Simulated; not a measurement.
# CsPbCl3: what the settings do to the optical spectrum, part 2 of 2

Settings are changed, step by step, from a base run on CsPbCl3.

DFT, PBEsol, plane-wave PAW, default files, scalar-relativistic, independent-particle optical response without local fields.

So far, electronic dielectric constant ε∞, mean over x, y and z (by symmetry where fewer were run): step 2 (spectrum) 4.45.

### 6. Scissors of 1.6 eV

A scissors shift moves all empty bands up rigidly, as a cheap stand-in for the quasiparticle correction.

Contents of input.yaml:

```yaml
crystal:
  lattice:
    - [5.605, 0.0, 0.0]
    - [0.0, 5.605, 0.0]
    - [0.0, 0.0, 5.605]
  atoms:
    - { symbol: Pb, position: [0.5, 0.5, 0.5] }
    - { symbol: Cs, position: [0.0, 0.0, 0.0] }
    - { symbol: Cl, position: [0.5, 0.0, 0.5] }
    - { symbol: Cl, position: [0.0, 0.5, 0.5] }
    - { symbol: Cl, position: [0.5, 0.5, 0.0] }
kpoints:
  mp_grid: { grid: [5, 5, 5] }
scf:
  occupations: { method: fixed }
hamiltonian:
  xc: pbesol
  pseudopotentials: { kind: paw }
output:
  optics:
    e_range: [0, 14]
    de: 0.05
    sigma: 0.1
    scissors: 1.6
    nscf_kmesh: { grid: [4, 4, 4] }
    bands: { spectra_wanted_up_to: 14 }
```

Command:

```
dft run input.yaml --threads 4 --pin off --max-ram 8192MiB --backend cpu --events-out ev --progress --plain --runs-dir out
```

Numbers of over 12 decimals in the logs are rounded to 6 here.

Log:

```text
[...]
Crystal: 5 atoms, lattice volume = 176.087 Å³
Basis set: ecut = 420 eV, 3407 PW (Γ)
Bands: 27, of which v1, the nominal top of the filled ones, is band 22 counted from 1 (21 counted from 0)
[...]
k-points: 10 of 125
[...]
SCF 1 converged in 9 iterations: F = -20530.632134 eV  dr2 = 8.90e-13
[...]
SCF converged after 9 iterations
Free energy (F): -20530.632134 eV
[...]
Fermi energy:    3.395484 eV
[...]
(head of the table of spectra)
# eps_inf(xx yy zz) = 3.694555 3.694555 3.694555
# eps_inf_bands = all
# eps_inf_summed_bands(xx yy zz) = 3.627257 3.627257 3.627257
# eps_inf_completed(xx yy zz) = 3.694555 3.694555 3.694555
# k_sum = mesh_cells
# eps2_relative_error = 0.0028
# eps_inf_relative_error = 0.0044
# f_sum_n_eff(xx yy zz) = 31.528720 31.528720 31.528720 of n_electrons = 44.000000
# f_sum_n_eff_momentum_only(xx yy zz) = 34.303603 34.303603 34.303603
# n_bands = 65
# n_bands_set_by = photon_energy
# valid_up_to_ev = 18.388190
# evaluated_top_ev = 41.950000
# all_electron_strengths = true
# band_completion = completed
# lanczos_steps = 7
# wanted_up_to_ev = 14.000000
# change_inside_cells = 0.0003 (estimated)
```

Elapsed: 31 s, on 4 threads of Intel Xeon at 2.50GHz (Skylake/Cascade Lake), shared host; peak memory 0.98 GiB; 1.9 min of CPU time.

Read-outs, printed or worked out from the files:

| Property | Result |
| --- | --- |
| electronic dielectric constant ε∞, mean over x, y and z (by symmetry where fewer were run) | 3.695 |
| absorption onset, first axis (α over 10⁴ cm⁻¹, or the direct gap if that lies higher) | 3.402 eV |
| main peak of Im epsilon, first axis | 9.484 eV |
| photocurrent from vertical transitions in a film 500 nm thick on a perfect mirror (two passes), AM1.5G, no front reflection, all carriers collected | 0.5737 mA/cm² |
| least direct gap on the mesh | 3.402 eV |
| bands summed | 65 |
| spectra valid up to | 18.39 eV |
| electrons in the f-sum | 31.53 |

The Im ε has structure finer than the step of the table below, so its rows give means over 1 eV, whole bins alone (the curve runs from 0 to 14 eV). Peaks (eV: height): base run 4.6: 3.85, 7.1: 2.58, 7.9: 4.17, 10.8: 3.75, 12.1: 2.46, 13.2: 3.47, 13.8: 3.53; scissors of 1.6 eV 6.2: 3.85, 8.7: 2.58, 9.5: 4.17, 12.4: 3.75, 13.7: 2.46.

The runs together. The Im ε by photon energy; means over each step:

```
photon energy (eV)  base run  scissors of 1.6 eV
                 1         0                   0
                 2     0.552                   0
                 3      2.37              0.0360
                 4      3.38                1.13
                 5      3.50                3.06
                 6      2.53                3.52
                 7      2.10                3.07
                 8      3.19                2.24
                 9      1.96                2.58
                10      1.79                2.90
                11      2.73                1.73
                12      2.12                2.42
                13      2.70                2.25
```

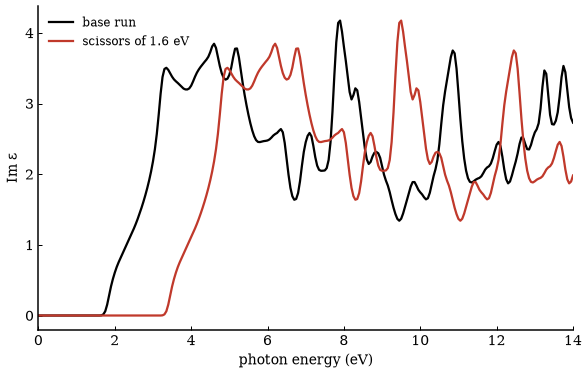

Im ε, plotted against photon energy.

ε∞ goes from 4.45 to 3.69, the least direct gap goes from 1.80 to 3.40 eV, the onset goes from 1.84 to 3.40 eV and the main peak goes from 7.88 to 9.48 eV, at 1.4 times the base run's time.

### 7. Scissors of 2 eV

input.yaml, as its differences from that of step 6:

```diff
@@ -23,3 +23,3 @@
     sigma: 0.1
-    scissors: 1.6
+    scissors: 2.0
     nscf_kmesh: { grid: [4, 4, 4] }
```

Log:

```text
[...]
Crystal: 5 atoms, lattice volume = 176.087 Å³
Basis set: ecut = 420 eV, 3407 PW (Γ)
Bands: 27, of which v1, the nominal top of the filled ones, is band 22 counted from 1 (21 counted from 0)
[...]
k-points: 10 of 125
[...]
SCF 1 converged in 9 iterations: F = -20530.632134 eV  dr2 = 8.90e-13
[...]
SCF converged after 9 iterations
Free energy (F): -20530.632134 eV
[...]
Fermi energy:    3.395484 eV
[...]
(head of the table of spectra)
# eps_inf(xx yy zz) = 3.562788 3.562788 3.562788
# eps_inf_bands = all
# eps_inf_summed_bands(xx yy zz) = 3.494396 3.494396 3.494396
# eps_inf_completed(xx yy zz) = 3.562788 3.562788 3.562788
# k_sum = mesh_cells
# eps2_relative_error = 0.0028
# eps_inf_relative_error = 0.0044
# f_sum_n_eff(xx yy zz) = 31.358841 31.358841 31.358841 of n_electrons = 44.000000
# f_sum_n_eff_momentum_only(xx yy zz) = 34.101524 34.101524 34.101524
# n_bands = 64
# n_bands_set_by = photon_energy
# valid_up_to_ev = 18.788190
# evaluated_top_ev = 42.200000
# all_electron_strengths = true
# band_completion = completed
# lanczos_steps = 7
# wanted_up_to_ev = 14.000000
# change_inside_cells = 0.0003 (estimated)
```

Run time: 33 s. Hardware: 4 threads; peak memory 0.97 GiB.

Read-outs, printed or worked out from the files:

```
electronic dielectric constant ε∞, mean over x, y and z (by symmetry where fewer were run) : 3.563
absorption onset, first axis (α over 10⁴ cm⁻¹, or the direct gap if that lies higher)      : 3.802 eV
main peak of Im epsilon, first axis                                                        : 9.884 eV
least direct gap on the mesh                                                               : 3.802 eV
bands summed                                                                               : 64
spectra valid up to                                                                        : 18.79 eV
electrons in the f-sum                                                                     : 31.36
```

The Im ε has structure finer than the step of the table below, so its rows give means over 1 eV, whole bins alone (the curve runs from 0 to 14 eV). Peaks (eV: height): base run 4.6: 3.85, 7.1: 2.58, 7.9: 4.17, 10.8: 3.75, 12.1: 2.46, 13.2: 3.47, 13.8: 3.53; scissors of 2 eV 6.6: 3.85, 9.1: 2.58, 9.9: 4.17, 12.8: 3.75.

The runs together. The Im ε by photon energy; means over each step:

```
photon energy (eV)  base run  scissors of 2 eV
                 1         0                 0
                 2     0.552                 0
                 3      2.37                 0
                 4      3.38             0.552
                 5      3.50              2.37
                 6      2.53              3.38
                 7      2.10              3.50
                 8      3.19              2.53
                 9      1.96              2.10
                10      1.79              3.19
                11      2.73              1.96
                12      2.12              1.79
                13      2.70              2.73
```

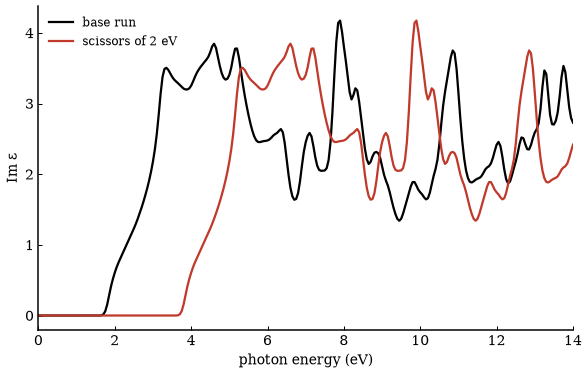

Im ε, plotted against photon energy.

ε∞ goes from 4.45 to 3.56, the least direct gap goes from 1.80 to 3.80 eV, the onset goes from 1.84 to 3.80 eV and the main peak goes from 7.88 to 9.88 eV, at 1.4 times the base run's time.

### 8. The ladder

Times are for 4 threads of Intel Xeon at 2.50GHz (Skylake/Cascade Lake), shared host. Results by setting:

```
no.                 run  least direct gap on the mesh (eV)  absorption onset, first axis (α over 10⁴ cm⁻¹, or the direct gap if that lies higher) (eV)  electronic dielectric constant ε∞, mean over x, y and z (by symmetry where fewer were run)  main peak of Im epsilon, first axis (eV)  time  memory (GiB)
  1            spectrum                              1.802                                                                                       1.838                                                                                       4.450                                     7.884  23 s           1.0
  2  scissors of 0.4 eV                              2.202                                                                                       2.221                                                                                       4.213                                     8.284  27 s           1.0
  3  scissors of 0.8 eV                              2.602                                                                                       2.608                                                                                       4.015                                     8.684  22 s           1.1
  4  scissors of 1.2 eV                              3.002                                                                                       3.002                                                                                       3.844                                     9.084  30 s          0.99
  5  scissors of 1.6 eV                              3.402                                                                                       3.402                                                                                       3.695                                     9.484  31 s          0.98
  6    scissors of 2 eV                              3.802                                                                                       3.802                                                                                       3.563                                     9.884  33 s          0.97
```

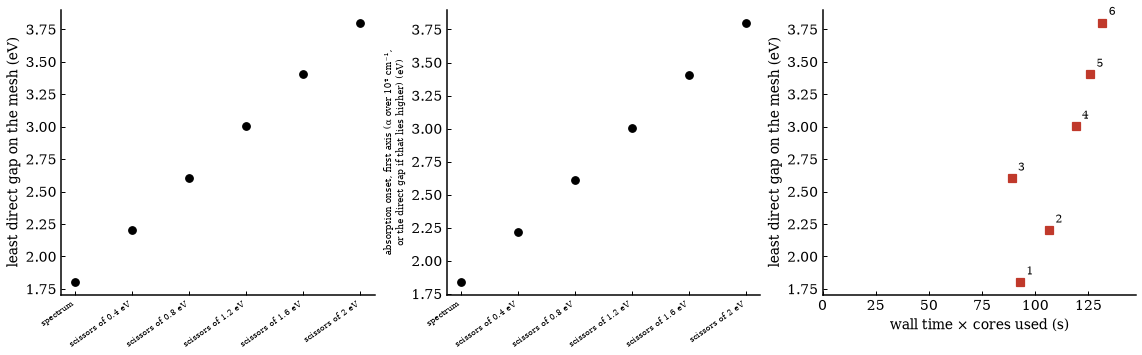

The series as plots; the last panel sets the first result against cost, with the runs numbered as in the table.

### 9. Results

| Item | Value |
| --- | --- |
| electronic dielectric constant ε∞, mean over x, y and z (by symmetry where fewer were run) (independent particles) | 4.45 |
| absorption onset, first axis (α over 10⁴ cm⁻¹, or the direct gap if that lies higher) | 1.84 eV |
| main peak of Im epsilon, first axis | 7.88 eV |
| photocurrent from vertical transitions in a film 500 nm thick on a perfect mirror (two passes), AM1.5G, no front reflection, all carriers collected | 18.2 mA/cm² |

What this shows: ε∞ moves most in “scissors of 2 eV” (-20 %), “scissors of 1.6 eV” (-17 %) and “scissors of 1.2 eV” (-14 %). The absorption coefficient passes 10⁴ cm⁻¹ at 1.84 eV, inside the visible range. Across the runs of step 8 the least direct gap on the mesh runs from 1.80 eV (spectrum) to 3.80 eV (scissors of 2 eV). Excitons and phonon-assisted transitions are missing, and so are local fields; PBEsol gaps are as a rule too small, which pulls the onset down and ε∞ up, while the missing spin-orbit coupling works the other way with such heavy atoms. In the base run ε includes the program's bounded estimate of what the bands above those summed add. Spin-orbit coupling is left out although heavy atoms are present.

[Logs are printed without paths, hosts, clocks, repeated set-up lines and the standing remarks that a program may print on its own settings, such as how far it seeks lower states.]

[Hosts, paths, dates, database ids (printed as entryN), source tags and the programs' standing remarks are cut or masked in the printed files.]
